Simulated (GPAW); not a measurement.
# BeTe: which peaks come from the k-mesh?

BeTe (space group F4̄3m, No. 216), with a = 5.540 Å. Two runs with RPBE in GPAW differ in the mesh of k-points alone. The plot shows ε₂, with Lorentzian lines of 0.20 eV full width.

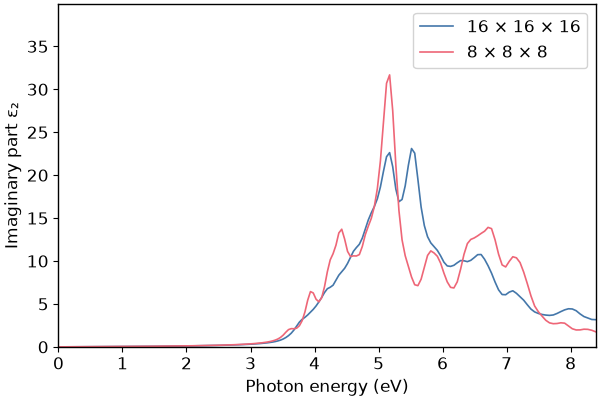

The two curves differ by up to 48 % of the tallest peak. The coarse mesh has a peak at 4.4 eV where the fine one gives less than two thirds of the height. With few points each transition shows as a line of its own, so such peaks belong largely to the sampling, not to the crystal. The finer curve still shows ripples too, so it isn't settled either. The dielectric constant ε∞ is less sensitive: 7.02 on the coarse mesh and 6.90 on the fine one.

Values given without a source come from calculations.

Measured cost of this study's runs, whether or not they are used above (GPAW, RPBE, BeTe, 2 atoms, cutoff 400 eV), all on 1 thread of Arm Neoverse V2, shared host:

| run | k-mesh | local-field cutoff | wall time |
| --- | --- | --- | --- |
| SCF | 7×7×7 | – | 3 s |
| states at fixed density | 16×16×16 | – | 30 s |
| dielectric function | 16×16×16 | 50 eV | 4.5 s |
| states at fixed density | 8×8×8 | – | 6.5 s |
| dielectric function | 8×8×8 | 50 eV | 2 s |

Each time is that of one step. Some steps read the files of earlier runs, which need not all be listed here.
